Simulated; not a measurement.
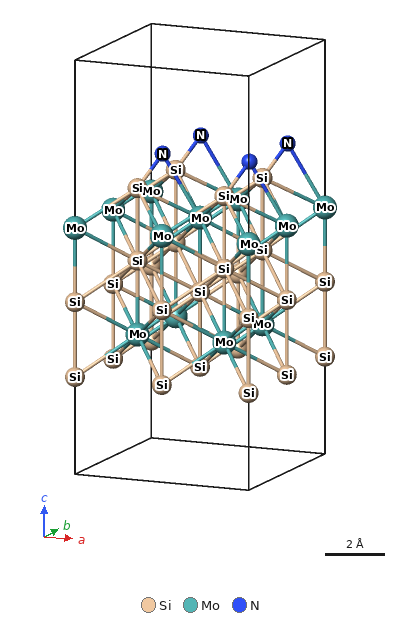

*The structure as given in the input (ball-and-stick view of the 2 × 2 repeat of the cell, with the vacuum cut short, seen slightly off an axis). An atom can appear more than once, as a periodic image.*

Run report: Mo$_{2}$Si$_{4}$N, geometry relaxation (part 1 of 2)

The run: geometry relaxation of Mo$_{2}$Si$_{4}$N (slab, 7 atoms in the cell). Method and program: DFT PBE, scalar-relativistic, plane waves, PAW, PAW set soft_1, no spin polarisation.

The structure derives from an entry of the Crystallography Open Database. The input holds or restrains some coordinates. Forces given for the steps count only the free coordinates.

Input
```yaml
crystal:
  lattice:
    - [3.2169717285, 0.0, 0.0]
    - [0.0, 3.2169717285, 0.0]
    - [0.0, 0.0, 21.8787970046]
  atoms:
    - { symbol: Si, position: [0.0, 0.0, 0.1828254085] }
    - { symbol: Mo, position: [0.5, 0.5, 0.2421667772] }
    - { symbol: Si, position: [0.0, 0.0, 0.301508146] }
    - { symbol: Si, position: [0.5, 0.5, 0.3593659936] }
    - { symbol: Mo, position: [0.0, 0.0, 0.4192862006] }
    - { symbol: Si, position: [0.5, 0.5, 0.4743769505] }
    - { symbol: "N", position: [0.625, 0.875, 0.5196517082] }
basis:
  ecutwfc: 420
kpoints:
  mp_grid: { grid: [8, 8, 1] }
hamiltonian:
  xc: pbe
  pseudopotentials: { kind: paw, paw: { folder: soft_1 } }
scf:
  occupations: { method: gaussian, width: 0.1 }
output:
  forces: true
  eigenvalues: true
relax:
  adjacent_minimum: "off"
  f_tol: 0.025
  max_steps: 16
  constraints: [{ sites: [0, 1, 2, 3, 4, 5] }, { sites: [6], fix: xy }]
efield:
  axis: 3
  dipole_correction: true
  ramp_width: 0.04
```

Hardware: 1 thread of Intel Xeon (Sapphire Rapids), 32 GiB of memory available, shared host.

Launched with:
```bash
dft run input.yaml --threads 1 --pin off --max-ram 3072MiB --backend cpu --events-out ev --progress --plain --runs-dir out
```

The program's output
```
Engine: dft, x86_64-unknown-linux-gnu
Pseudopotentials: kind: paw
Pseudopotential: Si, paw, valence charge 4, recommended cutoff 420 eV (normal), [file]
Pseudopotential: Mo, paw, valence charge 14, recommended cutoff 420 eV (normal), [file]
Pseudopotential: N, paw, valence charge 5, recommended cutoff 420 eV (normal), [file]
Functional definition: PBE
  parameter kappa = 0.804
  parameter beta = 0.06672455060314922
  exchange = pbe_x(kappa = kappa, mu = beta*pi^2/3)
  correlation = pbe_c(beta = beta)
Crystal: 7 atoms, lattice volume = 226.422 Å³
Basis set: ecut = 420 eV, 4441 PW (Γ), exchange–correlation on 48×48×300 points (8 copies of the dense FFT grid, shifted against one another)
Bands: 32, of which v1, the nominal top of the filled ones, is band 25 counted from 1 (24 counted from 0)
Symmetry: 1 space group operations
Space group: P1 (ITA 1), of the structure as read, at distance tolerance 6.1e-5 Å
k-points: 34 of 64 (time reversal used)
Non-local potential: Si, projectors of the file, l = 0: 2, l = 1: 2, l = 2: 1
Non-local potential: Mo, projectors of the file, l = 0: 3, l = 1: 2, l = 2: 2, l = 3: 1
Non-local potential: N, projectors of the file, l = 0: 2, l = 1: 2, l = 2: 1
PAW form: soft (Blöchl's): semilocal exchange-correlation on the pseudo side does not see the compensation charge
PAW one-centre angular grid: Si, 110 points (default); XC on 64 Gauss nodes
PAW one-centre angular grid: Mo, 590 points (default); XC on 64 Gauss nodes
PAW one-centre angular grid: N, 110 points (default); XC on 64 Gauss nodes
Initial density: superposition of atomic densities (neutral atoms: chi_scale 0, normalization atom)
Initial wavefunctions: pseudopotential atomic-orbital guess
Functional: x = pbe(κ = 0.804, μ = 0.2195149727645171), c = pbe(β = 0.06672455060314922)
SCF iter   1: F=—  HF=-12842.860374 eV  |F-HF|=—  |Δ(HF+E_count)|=         —  Δρ=7.97e-2  dr2=4.38e1  ethr=3.10e-3  p=-0.000 e·Å  D=-7.76e-8 V/Å  ΔV_dip=0.00 eV  dr2_dipole=1.63e1  V_vac-E_F(+/−)=7.00/7.00 eV  ⟨swp⟩=11.5  Hψ=7356  notcnv=0
efield: sawtooth ramp at fractional position 0.8312 (placed from the atoms, in the widest stretch of the axis that holds none; the zero of the levels goes with the place), width 0.0400; the density the first Hamiltonian is built on has a dipole p = -0.000 e·Å; the dipole correction subtracts the counter field D = -7.76e-8 V/Å, which shifts the + side's vacuum level by +0.00 eV against the − side's; the planar-averaged density in the ramp window peaks in size at 1.8e-6 e/Å³
preconditioner: auto → LDOS  [metal: Δε(μ)=0.005 eV  Ē_g=7.898 eV  σ=0.100 eV  W_gap=0.03  n_scr=34 (ndim 8)  ℏωp=14.2 eV  f_vac=0.511  D(μ)=4.79/eV (n_scr^D=16)  β→1.0]
SCF iter   2: F=—  HF=-12839.578322 eV  |F-HF|=—  |Δ(HF+E_count)|=    3.28e0  Δρ=6.24e-2  dr2=2.24e1  ethr=3.10e-3  p=-0.134 e·Å  D=-1.07e-1 V/Å  ΔV_dip=2.35 eV  dr2_dipole=7.08e0  V_vac-E_F(+/−)=6.89/4.54 eV  ⟨swp⟩=4.1  Hψ=3287  notcnv=0  defer=73
SCF iter   3: F=—  HF=-12838.270852 eV  |F-HF|=—  |Δ(HF+E_count)|=    1.31e0  Δρ=1.05e-2  dr2=1.09e0  ethr=3.10e-3  p=-0.082 e·Å  D=-6.55e-2 V/Å  ΔV_dip=1.43 eV  dr2_dipole=5.76e-1  V_vac-E_F(+/−)=6.72/5.29 eV  ⟨swp⟩=3.3  Hψ=2525  notcnv=0  defer=67
SCF iter   4: F=—  HF=-12838.190916 eV  |F-HF|=—  |Δ(HF+E_count)|=   7.99e-2  Δρ=3.37e-3  dr2=6.13e-2  ethr=2.22e-3  p=-0.115 e·Å  D=-9.21e-2 V/Å  ΔV_dip=2.02 eV  dr2_dipole=1.65e-2  V_vac-E_F(+/−)=6.88/4.87 eV  ⟨swp⟩=2.3  Hψ=1676  notcnv=0  defer=68
SCF iter   5: F=—  HF=-12838.184838 eV  |F-HF|=—  |Δ(HF+E_count)|=   6.08e-3  Δρ=1.41e-3  dr2=2.05e-2  ethr=1.25e-4  p=-0.131 e·Å  D=-1.05e-1 V/Å  ΔV_dip=2.29 eV  dr2_dipole=7.16e-3  V_vac-E_F(+/−)=6.90/4.61 eV  ⟨swp⟩=2.2  Hψ=1656  notcnv=0  defer=68
SCF iter   6: F=—  HF=-12838.184781 eV  |F-HF|=—  |Δ(HF+E_count)|=   5.66e-5  Δρ=6.65e-4  dr2=3.21e-3  ethr=4.18e-5  p=-0.134 e·Å  D=-1.07e-1 V/Å  ΔV_dip=2.35 eV  dr2_dipole=4.43e-4  V_vac-E_F(+/−)=6.91/4.56 eV  ⟨swp⟩=2.2  Hψ=1422  notcnv=0  defer=68
SCF iter   7: F=—  HF=-12838.184687 eV  |F-HF|=—  |Δ(HF+E_count)|=   9.36e-5  Δρ=1.77e-4  dr2=3.11e-4  ethr=6.55e-6  p=-0.137 e·Å  D=-1.09e-1 V/Å  ΔV_dip=2.39 eV  dr2_dipole=2.60e-5  V_vac-E_F(+/−)=6.92/4.53 eV  ⟨swp⟩=2.3  Hψ=1583  notcnv=0  defer=68
SCF iter   8: F=—  HF=-12838.184689 eV  |F-HF|=—  |Δ(HF+E_count)|=   2.06e-6  Δρ=1.11e-4  dr2=6.81e-5  ethr=6.34e-7  p=-0.138 e·Å  D=-1.10e-1 V/Å  ΔV_dip=2.41 eV  dr2_dipole=4.39e-6  V_vac-E_F(+/−)=6.92/4.51 eV  ⟨swp⟩=2.2  Hψ=1601  notcnv=0  defer=68
SCF iter   9: F=-12838.184680 eV  HF=-12838.184686 eV  |F-HF|=6.90e-6  |Δ(HF+E_count)|=   3.01e-6  Δρ=3.93e-5  dr2=1.14e-5  ethr=3.19e-8  p=-0.138 e·Å  D=-1.10e-1 V/Å  ΔV_dip=2.41 eV  dr2_dipole=8.90e-7  V_vac-E_F(+/−)=6.92/4.51 eV  ⟨swp⟩=17.3  Hψ=6906  notcnv=0
SCF 1 converged in 9 iterations: F = -12838.184680 eV  dr2 = 1.14e-5
  greatest PAW one-centre occupation: 0.999 electrons in one spin orbital (limit 2), on the Mo atom at site 4 (counted from 0), in its partial waves of l = 0
relax step   1: F+E_penalty+E_count = -12838.18467955 eV  Δ(F+E_penalty+E_count) = +0.000e0 eV  max|allowed force component| = 1.602e-1 eV/Å  Δτ_max = 0.0000 Å  (9 SCF iters, dr2 threshold 1.56e-5 eV, accepted)
Initial density: handed on by an earlier stage of this run
Initial wavefunctions: those handed on with the density
iter 1 solved again at ethr=1.66e-6 eV; its pass at ethr=3.10e-3 eV (dr2=8.13e-4 eV) is discarded
SCF iter   1: F=—  HF=-12838.185286 eV  |F-HF|=—  |Δ(HF+E_count)|=         —  Δρ=4.49e-4  dr2=7.91e-4  ethr=1.66e-6  p=-0.138 e·Å  D=-1.10e-1 V/Å  ΔV_dip=2.41 eV  dr2_dipole=1.43e-4  V_vac-E_F(+/−)=6.92/4.51 eV  ⟨swp⟩=1.6  Hψ=3043  notcnv=0
efield: sawtooth ramp at fractional position 0.8312 (handed on by an earlier solve), width 0.0400; the density the first Hamiltonian is built on has a dipole p = -0.138 e·Å; the dipole correction subtracts the counter field D = -1.10e-1 V/Å, which shifts the + side's vacuum level by +2.41 eV against the − side's; the planar-averaged density in the ramp window peaks in size at 1.9e-6 e/Å³
preconditioner: auto → LDOS  [metal: Δε(μ)=0.011 eV  Ē_g=7.139 eV  σ=0.100 eV  W_gap=0.06  n_scr=34 (ndim 8)  ℏωp=14.2 eV  f_vac=0.524  D(μ)=4.23/eV (n_scr^D=12)  β→1.0]
SCF iter   2: F=—  HF=-12838.185181 eV  |F-HF|=—  |Δ(HF+E_count)|=   1.05e-4  Δρ=1.89e-4  dr2=7.64e-5  ethr=1.61e-6  p=-0.138 e·Å  D=-1.10e-1 V/Å  ΔV_dip=2.41 eV  dr2_dipole=6.77e-6  V_vac-E_F(+/−)=6.92/4.51 eV  ⟨swp⟩=2.0  Hψ=1563  notcnv=0
SCF iter   3: F=—  HF=-12838.185239 eV  |F-HF|=—  |Δ(HF+E_count)|=   5.75e-5  Δρ=1.08e-4  dr2=4.94e-5  ethr=1.56e-7  p=-0.138 e·Å  D=-1.10e-1 V/Å  ΔV_dip=2.41 eV  dr2_dipole=4.74e-6  V_vac-E_F(+/−)=6.92/4.51 eV  ⟨swp⟩=2.3  Hψ=1582  notcnv=0
SCF iter   4: F=—  HF=-12838.185238 eV  |F-HF|=—  |Δ(HF+E_count)|=   1.06e-6  Δρ=3.20e-5  dr2=6.40e-6  ethr=1.01e-7  p=-0.138 e·Å  D=-1.10e-1 V/Å  ΔV_dip=2.41 eV  dr2_dipole=1.36e-6  V_vac-E_F(+/−)=6.91/4.51 eV  ⟨swp⟩=2.0  Hψ=1541  notcnv=0
SCF iter   5: F=-12838.185242 eV  HF=-12838.185242 eV  |F-HF|=1.30e-7  |Δ(HF+E_count)|=   4.10e-6  Δρ=1.14e-5  dr2=5.31e-7  ethr=3.27e-9  p=-0.138 e·Å  D=-1.10e-1 V/Å  ΔV_dip=2.41 eV  dr2_dipole=3.08e-10  V_vac-E_F(+/−)=6.91/4.51 eV  ⟨swp⟩=11.3  Hψ=5827  notcnv=0
SCF 2 converged in 5 iterations: F = -12838.185242 eV  dr2 = 5.31e-7
relax step   2: F+E_penalty+E_count = -12838.18524174 eV  Δ(F+E_penalty+E_count) = -5.622e-4 eV  max|allowed force component| = 9.029e-2 eV/Å  Δτ_max = 0.0044 Å  (5 SCF iters, dr2 threshold 1.60e-6 eV, accepted)
SCF iter   1: F=—  HF=-12838.185560 eV  |F-HF|=—  |Δ(HF+E_count)|=         —  Δρ=5.66e-4  dr2=1.13e-3  ethr=2.67e-5  p=-0.138 e·Å  D=-1.10e-1 V/Å  ΔV_dip=2.41 eV  dr2_dipole=1.87e-4  V_vac-E_F(+/−)=6.92/4.51 eV  ⟨swp⟩=1.4  Hψ=1647  notcnv=0
efield: sawtooth ramp at fractional position 0.8312 (handed on by an earlier solve), width 0.0400; the density the first Hamiltonian is built on has a dipole p = -0.138 e·Å; the dipole correction subtracts the counter field D = -1.10e-1 V/Å, which shifts the + side's vacuum level by +2.41 eV against the − side's; the planar-averaged density in the ramp window peaks in size at 1.8e-6 e/Å³
preconditioner: auto → LDOS  [metal: Δε(μ)=0.014 eV  Ē_g=7.144 eV  σ=0.100 eV  W_gap=0.08  n_scr=34 (ndim 8)  ℏωp=14.2 eV  f_vac=0.524  D(μ)=4.25/eV (n_scr^D=12)  β→1.0]
SCF iter   2: F=—  HF=-12838.185343 eV  |F-HF|=—  |Δ(HF+E_count)|=   2.18e-4  Δρ=2.34e-4  dr2=1.04e-4  ethr=2.31e-6  p=-0.137 e·Å  D=-1.09e-1 V/Å  ΔV_dip=2.39 eV  dr2_dipole=6.86e-6  V_vac-E_F(+/−)=6.90/4.51 eV  ⟨swp⟩=2.0  Hψ=1913  notcnv=0
SCF iter   3: F=—  HF=-12838.185416 eV  |F-HF|=—  |Δ(HF+E_count)|=   7.34e-5  Δρ=1.20e-4  dr2=6.35e-5  ethr=2.13e-7  p=-0.137 e·Å  D=-1.09e-1 V/Å  ΔV_dip=2.39 eV  dr2_dipole=7.80e-6  V_vac-E_F(+/−)=6.90/4.51 eV  ⟨swp⟩=2.1  Hψ=1576  notcnv=0
SCF iter   4: F=—  HF=-12838.185496 eV  |F-HF|=—  |Δ(HF+E_count)|=   8.03e-5  Δρ=3.65e-5  dr2=9.88e-6  ethr=1.30e-7  p=-0.137 e·Å  D=-1.09e-1 V/Å  ΔV_dip=2.39 eV  dr2_dipole=1.70e-6  V_vac-E_F(+/−)=6.90/4.51 eV  ⟨swp⟩=2.0  Hψ=1554  notcnv=0
SCF iter   5: F=—  HF=-12838.185501 eV  |F-HF|=—  |Δ(HF+E_count)|=   4.52e-6  Δρ=1.52e-5  dr2=9.39e-7  ethr=2.02e-8  p=-0.137 e·Å  D=-1.09e-1 V/Å  ΔV_dip=2.39 eV  dr2_dipole=7.06e-9  V_vac-E_F(+/−)=6.90/4.51 eV  ⟨swp⟩=2.3  Hψ=1588  notcnv=0
SCF iter   6: F=-12838.185501 eV  HF=-12838.185501 eV  |F-HF|=5.68e-8  |Δ(HF+E_count)|=   2.01e-7  Δρ=4.21e-6  dr2=9.76e-8  ethr=2.04e-10  p=-0.137 e·Å  D=-1.09e-1 V/Å  ΔV_dip=2.39 eV  dr2_dipole=3.72e-10  V_vac-E_F(+/−)=6.90/4.51 eV  ⟨swp⟩=10.2  Hψ=6257  notcnv=0
SCF 3 converged in 6 iterations: F = -12838.185501 eV  dr2 = 9.76e-8
relax step   3: F+E_penalty+E_count = -12838.18550125 eV  Δ(F+E_penalty+E_count) = -2.595e-4 eV  max|allowed force component| = 7.452e-4 eV/Å  Δτ_max = 0.0057 Å  (6 SCF iters, accepted)
```

The PBE relaxation behind this (7 atoms in its input) needed 48 s (wall time) on one thread of Intel Xeon Platinum 8488C (Sapphire Rapids). The machine was shared with other jobs. The program was a development build.
